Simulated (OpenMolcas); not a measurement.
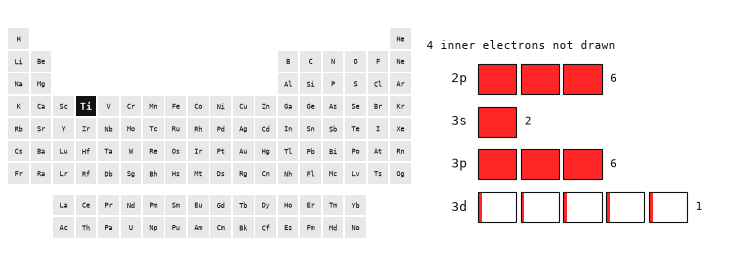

Figure 1. Left, the place of titanium in the periodic table; right, the outer shells of the leading configuration of the lowest level: a box for each of the 2l + 1 orbitals, shaded by the share of the shell that is filled, with the electron count at the right.

**Ti³⁺: multiconfigurational calculation**

- system: Ti³⁺, among 6 point charges of −2.2 e at 1.95 Å, tetragonal octahedron (D4h), axial distortion 1.05, whose field is part of the energies.
- method: state-averaged CASSCF, active space 1 electron in the shell 3d, basis ANO-RCC-VDZP, DKH2 scalar Hamiltonian, spin-orbit coupling by RASSI with atomic mean-field integrals (OpenMolcas)

**Input file**
```
&GATEWAY
Coord
1

Ti 0.0 0.0 0.0
Basis=ANO-RCC-VDZP
Group=XYZ
NoMove
AngMom=0.0 0.0 0.0
AMFI
XField
3 Angstrom 0
1.950000 0.000000 0.000000 -2.200000
0.000000 1.950000 0.000000 -2.200000
0.000000 0.000000 2.047500 -2.200000
&SEWARD
&RASSCF
FileOrb=start.orb
Symmetry=1
Spin=2
nActEl=1 0 0
Inactive=3 6
Ras2=5 0
CIRoot=5 5 1
SDav=5
CIMx=300
Iter=120 100
PrWF=0.3
OrbListing=Nothing
MaxOrb=0
>>> COPY $Project.JobIph JOB001
&RASSI
NrOfJobIphs=1 5
1 2 3 4 5
IphNames
JOB001
EJob
SpinOrbit
DIPRint=1.0
SOCoupling=1000.0
Subsets=2
Property=9
'ANGMOM' 1 'ANGMOM' 2 'ANGMOM' 3 'MLTPL  1' 1 'MLTPL  1' 2 'MLTPL  1' 3
'AMFI' 1 'AMFI' 2 'AMFI' 3
SOProperty=3
'ANGMOM' 1 'ANGMOM' 2 'ANGMOM' 3
```

The file start.orb holds starting orbitals from an earlier step. A driver script formed the levels outside the program, from RASSI's spin-orbit matrix and the active-space energies, averaged over the components of each term or state.

Launched with:
```bash
OMP_NUM_THREADS=1 MOLCAS_MEM=1689 MOLCAS_PROJECT=a pymolcas a.inp > a.log  # once for each step of the input, in one work folder
```

**Log (extracts)**
```
--- SEWARD ---
Basis set label: TI.ANO-RCC...5S4P2D1F.

      Electronic valence basis set:
      ------------------
      Associated Effective Charge  22.000000 au
      Associated Actual Charge     22.000000 au
      Nuclear Model: Point charge

      Shell  nPrim  nBasis  Cartesian Spherical Contaminant
         s      21       5        X
         p      15       4        X
         d      10       2                 X
         f       6       1                 X
                  Relativistic Douglas-Kroll-Hess integrals:
                    - DKH order of Hamiltonian: 2
                    - DKH order of Properties : 0
                  Atomic mean-field integrals
--- RASSCF ---
Wave function specifications:
      -----------------------------

      Number of closed shell electrons          18
      Number of electrons in active shells       1
      Max number of holes in RAS1 space          0
      Max nr of electrons in RAS3 space          0
      Number of inactive orbitals                9
      Number of active orbitals                  5
      Number of secondary orbitals              20
      Spin quantum number                      0.5
      State symmetry                             1
Orbital specifications:
      -----------------------

      Symmetry species                           1   2
                                                ag  au
      Frozen orbitals                            0   0
      Inactive orbitals                          3   6
      Active orbitals                            5   0
      RAS1 orbitals                              0   0
      RAS2 orbitals                              5   0
      RAS3 orbitals                              0   0
      Secondary orbitals                         7  13
      Deleted orbitals                           0   0
      Number of basis functions                 15  19
      Number of CSFs                             5
      Number of root(s) required                 5
      Iter CI   SX   CI       RASSCF       Energy    max ROT     max BLB   max BLB  Level Ln srch  Step   QN
          iter iter root      energy       change     param      element    value   shift minimum  type update
 Nr of preliminary CI iterations:   1
        1   1    7    0  -861.58747959    0.00E+00   1.97E-01*   5  11 2 -2.39E-01*  0.50   0.00    SX    NO
        2   1    7    0  -861.65767421   -7.02E-02* -4.46E-02    6  12 2  3.90E-02*  0.60   0.00    SX    NO
        3   1    6    0  -861.66010009   -2.43E-03* -1.56E-02    6  12 2  1.05E-02*  0.60   0.00    SX    NO
        4   1    6    0  -861.66039223   -2.92E-04* -5.11E-03    6  12 2  3.89E-03*  0.61   0.00    SX    NO
        5   1    6    0  -861.66043239   -4.02E-05* -3.15E-03    6  12 2  1.40E-03*  0.61   1.62    LS   YES
        6   1    6    0  -861.66043935   -6.96E-06*  1.81E-03    6   9 2 -3.41E-04*  0.61   1.01    QN   YES
        7   1    6    0  -861.66044010   -7.51E-07*  2.34E-03    6   9 2 -1.34E-04*  0.61   2.30    LS   YES
        8   1    6    0  -861.66044045   -3.54E-07*  1.37E-03    6   9 2  1.34E-04*  0.61   1.01    QN   YES
        9   1    6    0  -861.66044070   -2.44E-07*  2.05E-03    6   9 2  1.12E-04*  0.61   2.50    LS   YES
       10   1    6    0  -861.66044094   -2.37E-07*  2.15E-03    5   8 2  8.28E-05   0.61   2.06    LS   YES
       11   1    6    0  -861.66044102   -8.51E-08*  3.93E-04    2  11 2  9.71E-05   0.61   1.01    QN   YES
       12   1    5    0  -861.66044105   -2.80E-08* -2.88E-04    3  10 1  2.74E-05   0.61   1.42    QN   YES
       13   1    5    0  -861.66044106   -6.52E-09   8.35E-05    2  11 2 -1.12E-05   0.61   1.25    QN   YES
      Convergence after 13 iterations
       14   1    5    0  -861.66044106   -7.47E-10   8.35E-05    3  10 1 -5.02E-06   0.61   1.25    QN   YES
      Natural orbitals and occupation numbers for root  1
      sym 1:   0.000000  -0.000000  -0.000000   1.000000   0.000000
      Natural orbitals and occupation numbers for root  2
      sym 1:   0.000000   1.000000   0.000000  -0.000000   0.000000
      Natural orbitals and occupation numbers for root  3
      sym 1:   1.000000   0.000000  -0.000000   0.000000   0.000000
::    RASSCF root number  1 Total energy:   -861.67891219
::    RASSCF root number  2 Total energy:   -861.67891219
::    RASSCF root number  3 Total energy:   -861.67193736
::    RASSCF root number  4 Total energy:   -861.64299803
::    RASSCF root number  5 Total energy:   -861.62944551
--- RASSI ---
SPIN-FREE ENERGIES:
  (Shifted by EMIN (a.u.) =       -861.6789121907)

 SF State       Relative EMIN(au)   Rel lowest level(eV)    D:o, cm**(-1)      L_eff

     1             0.0000000000        0.0000000000              0.0000         2.0
     2             0.0000000000        0.0000000000              0.0000         2.0
     3             0.0069748320        0.1897948470           1530.7987         2.0
     4             0.0359141569        0.9772739950           7882.2463         2.0
     5             0.0494666836        1.3460570327          10856.6821         2.0
     Dipole printing threshold changed to   1.00000000E+00
Eigenvalues of complex Hamiltonian:
   -----------------------------------
  (Shifted by EMIN (a.u.) =       -861.6789121907)

 SO State       Relative EMIN(au)   Rel lowest level(eV)    D:o, cm**(-1)     J-value

     1            -0.0003368222        0.0000000000              0.0000         1.9
     2            -0.0003368222        0.0000000000              0.0000         1.9
     3             0.0002817939        0.0168334011            135.7705         1.8
     4             0.0002817939        0.0168334011            135.7705         1.8
     5             0.0069953485        0.1995185284           1609.2255         1.2
     6             0.0069953485        0.1995185284           1609.2255         1.2
     7             0.0359330612        0.9869538063           7960.3193         2.1
     8             0.0359330612        0.9869538063           7960.3193         2.1
     9             0.0494822909        1.3556471285          10934.0315         1.2
    10             0.0494822909        1.3556471285          10934.0315         1.2
Weights of the five most important spin-orbit-free states for each spin-orbit state.

 SO State  Total energy (au)           Spin-free states, spin, and weights
 -------------------------------------------------------------------------------------------------------
    1        -0.000337       2 0.5  0.4997    1 0.5  0.4997    4 0.5  0.0005    5 0.5  0.0000    3 0.5  0.0000
    2        -0.000337       2 0.5  0.4997    1 0.5  0.4997    4 0.5  0.0005    5 0.5  0.0000    3 0.5  0.0000
    3         0.000282       2 0.5  0.4976    1 0.5  0.4976    3 0.5  0.0047    5 0.5  0.0001    4 0.5  0.0000
    4         0.000282       2 0.5  0.4976    1 0.5  0.4976    3 0.5  0.0047    5 0.5  0.0001    4 0.5  0.0000
    5         0.006995       3 0.5  0.9951    2 0.5  0.0023    1 0.5  0.0023    5 0.5  0.0002    4 0.5  0.0000
    6         0.006995       3 0.5  0.9951    2 0.5  0.0023    1 0.5  0.0023    5 0.5  0.0002    4 0.5  0.0000
    7         0.035933       4 0.5  0.9995    2 0.5  0.0003    1 0.5  0.0003    5 0.5  0.0000    3 0.5  0.0000
    8         0.035933       4 0.5  0.9995    2 0.5  0.0003    1 0.5  0.0003    5 0.5  0.0000    3 0.5  0.0000
    9         0.049482       5 0.5  0.9997    3 0.5  0.0003    2 0.5  0.0000    1 0.5  0.0000    4 0.5  0.0000
   10         0.049482       5 0.5  0.9997    3 0.5  0.0003    2 0.5  0.0000    1 0.5  0.0000    4 0.5  0.0000
 -------------------------------------------------------------------------------------------------------
```

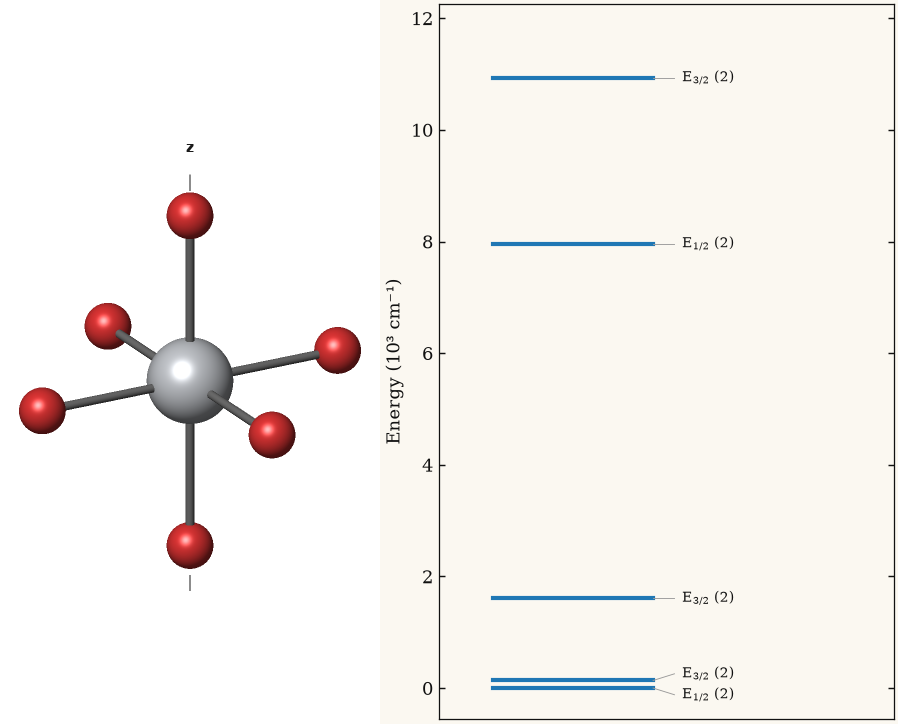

Figure 2. Ti³⁺ (3d) among 6 point charges of −2.2 e at 1.95 Å, arranged as: tetragonal octahedron (D4h), axial distortion 1.05, with its levels. Labels give the representation in O, Td, D4 or D3 as the site allows (double group for half-integer spin) where it could be assigned and, in brackets, the degeneracy; spin-free states, where drawn, share the zero of the spin-orbit levels. The ground level is E₁/₂, a Kramers doublet, 100 % from states of spin multiplicity 2. Its principal g values are all close to zero. The next level lies at 136 cm⁻¹ (E₃/₂).

**Key numbers**

- outcome: converged
- energy of the lowest spin-free term: −861.67891 hartree
- energy of the lowest spin-orbit level: −861.67925 hartree
- largest spread among components of a term: 0.0 cm⁻¹
- hardware: 1 thread of Intel Xeon (Sapphire Rapids), 256 GiB of memory available, shared host
- wall time: 2.3 s

**Remarks**

To bear in mind: point charges lack covalency, field too small at true ligand charges.
